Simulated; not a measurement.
Run report: BN, single-point calculation (part 1 of 2)

BN (Fmm2, 64 atoms in the cell), computed with DFT PBE, scalar-relativistic, plane waves, PAW, no spin polarisation.

The structure derives from a Materials Project entry.

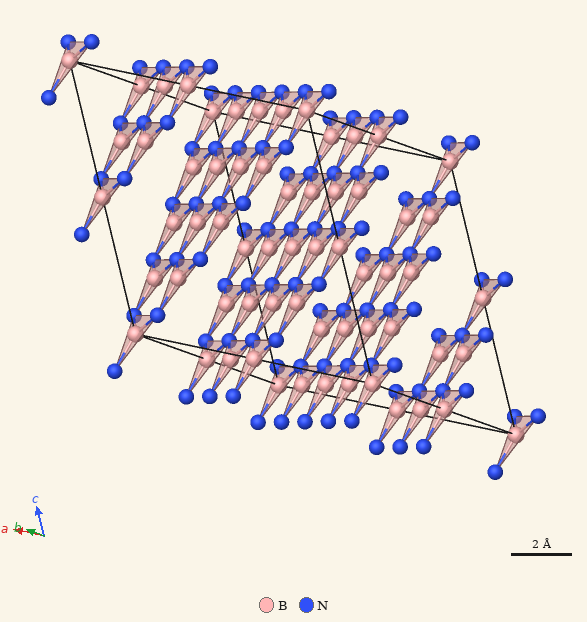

Fig. 1: The input geometry (polyhedral view of the cell of the calculation, seen at an oblique angle; polyhedra are completed across the faces of the cell). An atom can appear more than once, as a periodic image.

The input
```yaml
crystal:
  lattice:
    - [0.0, 6.990632, 4.332182]
    - [5.006528, 6.990631, -4.332182]
    - [-5.006528, 6.990632, -4.332183]
  atoms:
    - { symbol: B, position: [0.250024, 0.249988, 0.999988] }
    - { symbol: B, position: [0.500024, 0.499988, 0.999988] }
    - { symbol: B, position: [0.750024, 0.749988, 0.999988] }
    - { symbol: B, position: [2.4e-05, 0.999988, 0.999988] }
    - { symbol: B, position: [0.500024, 0.249988, 0.749988] }
    - { symbol: B, position: [0.750024, 0.499988, 0.749988] }
    - { symbol: B, position: [2.4e-05, 0.749988, 0.749988] }
    - { symbol: B, position: [0.250024, 0.999988, 0.749988] }
    - { symbol: B, position: [0.750024, 0.249988, 0.499988] }
    - { symbol: B, position: [2.4e-05, 0.499988, 0.499988] }
    - { symbol: B, position: [0.250024, 0.749988, 0.499988] }
    - { symbol: B, position: [0.500024, 0.999988, 0.499988] }
    - { symbol: B, position: [2.4e-05, 0.249988, 0.249988] }
    - { symbol: B, position: [0.250024, 0.499988, 0.249988] }
    - { symbol: B, position: [0.500024, 0.749988, 0.249988] }
    - { symbol: B, position: [0.750024, 0.999988, 0.249988] }
    - { symbol: B, position: [0.750024, 0.249988, 0.999988] }
    - { symbol: B, position: [2.4e-05, 0.499988, 0.999988] }
    - { symbol: B, position: [0.250024, 0.749988, 0.999988] }
    - { symbol: B, position: [0.500024, 0.999988, 0.999988] }
    - { symbol: B, position: [2.4e-05, 0.249988, 0.749988] }
    - { symbol: B, position: [0.250024, 0.499988, 0.749988] }
    - { symbol: B, position: [0.500024, 0.749988, 0.749988] }
    - { symbol: B, position: [0.750024, 0.999988, 0.749988] }
    - { symbol: B, position: [0.250024, 0.249988, 0.499988] }
    - { symbol: B, position: [0.500024, 0.499988, 0.499988] }
    - { symbol: B, position: [0.750024, 0.749988, 0.499988] }
    - { symbol: B, position: [2.4e-05, 0.999988, 0.499988] }
    - { symbol: B, position: [0.500024, 0.249988, 0.249988] }
    - { symbol: B, position: [0.750024, 0.499988, 0.249988] }
    - { symbol: B, position: [2.4e-05, 0.749988, 0.249988] }
    - { symbol: B, position: [0.250024, 0.999988, 0.249988] }
    - { symbol: "N", position: [0.583326, 0.083337, 0.833337] }
    - { symbol: "N", position: [0.833326, 0.333337, 0.833337] }
    - { symbol: "N", position: [0.083326, 0.583337, 0.833337] }
    - { symbol: "N", position: [0.333326, 0.833337, 0.833337] }
    - { symbol: "N", position: [0.833326, 0.083337, 0.583337] }
    - { symbol: "N", position: [0.083326, 0.333337, 0.583337] }
    - { symbol: "N", position: [0.333326, 0.583337, 0.583337] }
    - { symbol: "N", position: [0.583326, 0.833337, 0.583337] }
    - { symbol: "N", position: [0.083326, 0.083337, 0.333337] }
    - { symbol: "N", position: [0.333326, 0.333337, 0.333337] }
    - { symbol: "N", position: [0.583326, 0.583337, 0.333337] }
    - { symbol: "N", position: [0.833326, 0.833337, 0.333337] }
    - { symbol: "N", position: [0.333326, 0.083337, 0.083337] }
    - { symbol: "N", position: [0.583326, 0.333337, 0.083337] }
    - { symbol: "N", position: [0.833326, 0.583337, 0.083337] }
    - { symbol: "N", position: [0.083326, 0.833337, 0.083337] }
    - { symbol: "N", position: [0.083326, 0.083337, 0.833337] }
    - { symbol: "N", position: [0.333326, 0.333337, 0.833337] }
    - { symbol: "N", position: [0.583326, 0.583337, 0.833337] }
    - { symbol: "N", position: [0.833326, 0.833337, 0.833337] }
    - { symbol: "N", position: [0.333326, 0.083337, 0.583337] }
    - { symbol: "N", position: [0.583326, 0.333337, 0.583337] }
    - { symbol: "N", position: [0.833326, 0.583337, 0.583337] }
    - { symbol: "N", position: [0.083326, 0.833337, 0.583337] }
    - { symbol: "N", position: [0.583326, 0.083337, 0.333337] }
    - { symbol: "N", position: [0.833326, 0.333337, 0.333337] }
    - { symbol: "N", position: [0.083326, 0.583337, 0.333337] }
    - { symbol: "N", position: [0.333326, 0.833337, 0.333337] }
    - { symbol: "N", position: [0.833326, 0.083337, 0.083337] }
    - { symbol: "N", position: [0.083326, 0.333337, 0.083337] }
    - { symbol: "N", position: [0.333326, 0.583337, 0.083337] }
    - { symbol: "N", position: [0.583326, 0.833337, 0.083337] }
basis:
  ecutwfc: 420
  fft_grid_basis: typed
kpoints:
  mp_grid: { grid: [2, 2, 2] }
hamiltonian:
  xc: pbe
  pseudopotentials: { kind: paw }
scf:
  occupations: { method: gaussian, width: 0.05 }
output:
  forces: true
  stress: false
  eigenvalues: true
  bader: false
  write_density: true
  volumetric_format: npy
```

Run on 4 threads of Arm Neoverse N1, 24 GiB of memory available, shared host.

Command:
```bash
dft run input.yaml --threads 4 --pin off --max-ram 10240MiB --backend cpu --events-out ev --progress --plain --runs-dir out
```

What the program printed
```
Engine: dft, aarch64-unknown-linux-gnu
Pseudopotentials: kind: paw
Pseudopotential: B, paw, valence charge 3, recommended cutoff 420 eV (normal), B.paw
Pseudopotential: N, paw, valence charge 5, recommended cutoff 420 eV (normal), N.paw
Functional definition: PBE
  parameter kappa = 0.804
  parameter beta = 0.06672455060314922
  exchange = pbe_x(kappa = kappa, mu = beta*pi^2/3)
  correlation = pbe_c(beta = beta)
Crystal: 64 atoms, lattice volume = 606.485 Å³
Basis set: ecut = 420 eV, 11845 PW (Γ), exchange–correlation on 120×144×144 points (8 copies of the dense FFT grid, shifted against one another)
Bands: 192, of which v1, the nominal top of the filled ones, is band 128 counted from 1 (127 counted from 0)
Symmetry: 64 space group operations
Space group: Fmm2 (ITA 42), of the structure as read, at distance tolerance 8.5e-5 Å
k-points: 6 of 8
Non-local potential: B, projectors of the file, l = 0: 2, l = 1: 2, l = 2: 1
Non-local potential: N, projectors of the file, l = 0: 2, l = 1: 2, l = 2: 1
PAW form: soft (Blöchl's): semilocal exchange-correlation on the pseudo side does not see the compensation charge
PAW one-centre angular grid: B, 110 points (default); XC on 64 Gauss nodes
PAW one-centre angular grid: N, 110 points (default); XC on 64 Gauss nodes
Initial density: superposition of atomic densities (neutral atoms: chi_scale 0, normalization atom), corrected by the library's trained network
Initial wavefunctions: pseudopotential atomic-orbital guess
Functional: x = pbe(κ = 0.804, μ = 0.2195149727645171), c = pbe(β = 0.06672455060314922)
SCF iter   1: F=—  HF=-17357.220140 eV  |F-HF|=—  |Δ(HF+E_count)|=         —  Δρ=1.89e-3  dr2=9.17e-3  ethr=1.77e-3  ⟨swp⟩=6.0  Hψ=5210  notcnv=0  defer=157
preconditioner: auto → Resta (q_TF=auto, 2.363 Å⁻¹)  ε∞=3.4  [insulator: Δε(μ)=3.815 eV  Ē_g=15.700 eV  σ=0.050 eV  W_gap=1.00  n_scr=136 (ndim 8)  ℏωp=24.1 eV  f_vac=0.044  D(μ)=0.00/eV (n_scr^D=0)  ε∞_Penn≈3.4]
SCF iter   2: F=—  HF=-17357.240246 eV  |F-HF|=—  |Δ(HF+E_count)|=   2.01e-2  Δρ=8.51e-4  dr2=7.79e-4  ethr=3.58e-6  ⟨swp⟩=2.0  Hψ=2097  notcnv=0  defer=240
SCF iter   3: F=—  HF=-17357.246502 eV  |F-HF|=—  |Δ(HF+E_count)|=   6.26e-3  Δρ=3.65e-4  dr2=1.80e-4  ethr=3.04e-7  ⟨swp⟩=2.0  Hψ=1438  notcnv=0  defer=21
automatic band count: iteration 3 solves 148 bands in place of 192: the levels show a gap, and the empty bands left out lie too high to hold charge; the band table lists the bands solved (type scf.n_extra_bands for more)
SCF iter   4: F=—  HF=-17357.247930 eV  |F-HF|=—  |Δ(HF+E_count)|=   1.43e-3  Δρ=3.02e-5  dr2=6.04e-6  ethr=7.05e-8  ⟨swp⟩=2.0  Hψ=1568  notcnv=0  defer=21
SCF iter   5: F=—  HF=-17357.247344 eV  |F-HF|=—  |Δ(HF+E_count)|=   5.86e-4  Δρ=6.57e-6  dr2=1.63e-7  ethr=2.36e-9  ⟨swp⟩=2.0  Hψ=1568  notcnv=0  defer=21
SCF iter   6: F=-17357.247344 eV  HF=-17357.247344 eV  |F-HF|=5.19e-8  |Δ(HF+E_count)|=   2.24e-7  Δρ=2.24e-6  dr2=1.40e-8  ethr=3.91e-11  ⟨swp⟩=7.3  Hψ=3083  notcnv=0
SCF 1 converged in 6 iterations: F = -17357.247344 eV  dr2 = 1.40e-8
  greatest PAW one-centre occupation: 0.798 electrons in one spin orbital (limit 2), on the N atom at site 63 (counted from 0), in its partial waves of l = 0
```

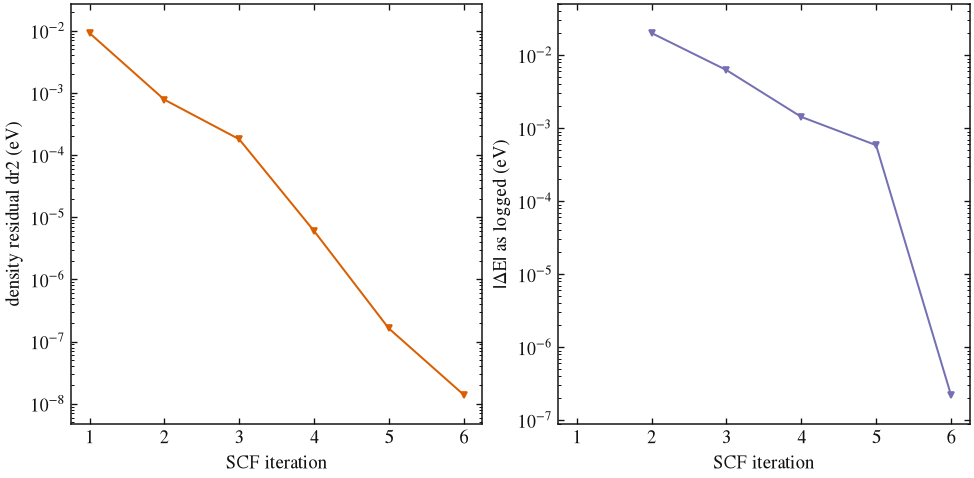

Fig. 2: Convergence of the self-consistent field: density residual dr2 and size of the energy change against the SCF iteration. The residual falls at every step.

```
SCF converged after 6 iterations
Free energy (F): -17357.247344 eV
Harris-Foulkes:  -17357.247344 eV  (|F-HF|=5.19e-8)
Internal energy: -17357.247344 eV  (E = F + TS)
E sigma→0 (E₀):  -17357.247344 eV
Fermi energy:    6.270840 eV
--- Per-component energies (eV) ---
  E_band       = -741.664078
  E_kinetic    = 5870.850789
  E_local      = -11954.091422  (includes V_loc(G=0)·N_el)
  E_nonlocal   = 1851.073819
  E_hartree    = 3941.158632
  E_xc         = -2950.588520
  E_vxc        = -3660.433466  (∫ρ·V_xc dr)
  E_paw        = -6618.573137  (= ΣΔE_a)
  E_vpaw       = -731.384112  (= ΣTr[D̂ρ^β])
  E_aug_tail   = 0.003196  (compensation charges beyond the density's cutoff)
  E_ewald      = -7497.080702
  E_smearing   = -0.000000  (= −TS)
  E_closure    = -0.000000  (closes the sum)
  Σ components = -17357.247344   (vs F -17357.247344, Δ=0.00e0)
--- Forces (eV/Å), atoms counted from 1 ---
  atom   1  B     -0.00000000    -0.00006422     0.00980234
  atom   2  B     -0.00000000    -0.00006422     0.00980234
  atom   3  B     -0.00000000    -0.00006422     0.00980234
  atom   4  B     -0.00000000    -0.00006422     0.00980234
  atom   5  B     -0.00000000    -0.00006422     0.00980234
  atom   6  B     -0.00000000    -0.00006422     0.00980234
  atom   7  B     -0.00000000    -0.00006422     0.00980234
  atom   8  B     -0.00000000    -0.00006422     0.00980234
  atom   9  B     -0.00000000    -0.00006422     0.00980234
  atom  10  B     -0.00000000    -0.00006422     0.00980234
  atom  11  B     -0.00000000    -0.00006422     0.00980234
  atom  12  B     -0.00000000    -0.00006422     0.00980234
  atom  13  B     -0.00000000    -0.00006422     0.00980234
  atom  14  B     -0.00000000    -0.00006422     0.00980234
  atom  15  B     -0.00000000    -0.00006422     0.00980234
  atom  16  B     -0.00000000    -0.00006422     0.00980234
  atom  17  B     -0.00000000    -0.00006422     0.00980234
  atom  18  B     -0.00000000    -0.00006422     0.00980234
  atom  19  B     -0.00000000    -0.00006422     0.00980234
  atom  20  B     -0.00000000    -0.00006422     0.00980234
  atom  21  B     -0.00000000    -0.00006422     0.00980234
  atom  22  B     -0.00000000    -0.00006422     0.00980234
  atom  23  B     -0.00000000    -0.00006422     0.00980234
  atom  24  B     -0.00000000    -0.00006422     0.00980234
  atom  25  B     -0.00000000    -0.00006422     0.00980234
  atom  26  B     -0.00000000    -0.00006422     0.00980234
  atom  27  B     -0.00000000    -0.00006422     0.00980234
  atom  28  B     -0.00000000    -0.00006422     0.00980234
  atom  29  B     -0.00000000    -0.00006422     0.00980234
  atom  30  B     -0.00000000    -0.00006422     0.00980234
  atom  31  B     -0.00000000    -0.00006422     0.00980234
  atom  32  B     -0.00000000    -0.00006422     0.00980234
  atom  33  N      0.00000000     0.00006351    -0.00980209
  atom  34  N      0.00000000     0.00006351    -0.00980209
  atom  35  N      0.00000000     0.00006351    -0.00980209
  atom  36  N      0.00000000     0.00006351    -0.00980209
  atom  37  N      0.00000000     0.00006351    -0.00980209
  atom  38  N      0.00000000     0.00006351    -0.00980209
  atom  39  N      0.00000000     0.00006351    -0.00980209
  atom  40  N      0.00000000     0.00006351    -0.00980209
  atom  41  N      0.00000000     0.00006351    -0.00980209
  atom  42  N      0.00000000     0.00006351    -0.00980209
  atom  43  N      0.00000000     0.00006351    -0.00980209
  atom  44  N      0.00000000     0.00006351    -0.00980209
  atom  45  N      0.00000000     0.00006351    -0.00980209
  atom  46  N      0.00000000     0.00006351    -0.00980209
  atom  47  N      0.00000000     0.00006351    -0.00980209
  atom  48  N      0.00000000     0.00006351    -0.00980209
  atom  49  N      0.00000000     0.00006351    -0.00980209
  atom  50  N      0.00000000     0.00006351    -0.00980209
  atom  51  N      0.00000000     0.00006351    -0.00980209
  atom  52  N      0.00000000     0.00006351    -0.00980209
  atom  53  N      0.00000000     0.00006351    -0.00980209
  atom  54  N      0.00000000     0.00006351    -0.00980209
  atom  55  N      0.00000000     0.00006351    -0.00980209
  atom  56  N      0.00000000     0.00006351    -0.00980209
  atom  57  N      0.00000000     0.00006351    -0.00980209
  atom  58  N      0.00000000     0.00006351    -0.00980209
  atom  59  N      0.00000000     0.00006351    -0.00980209
  atom  60  N      0.00000000     0.00006351    -0.00980209
  atom  61  N      0.00000000     0.00006351    -0.00980209
```

Cost: the run behind this (64 atoms in its input) needed 14 s of wall time on 4 threads of Arm Neoverse N1. The machine was shared, and the program was a development build.
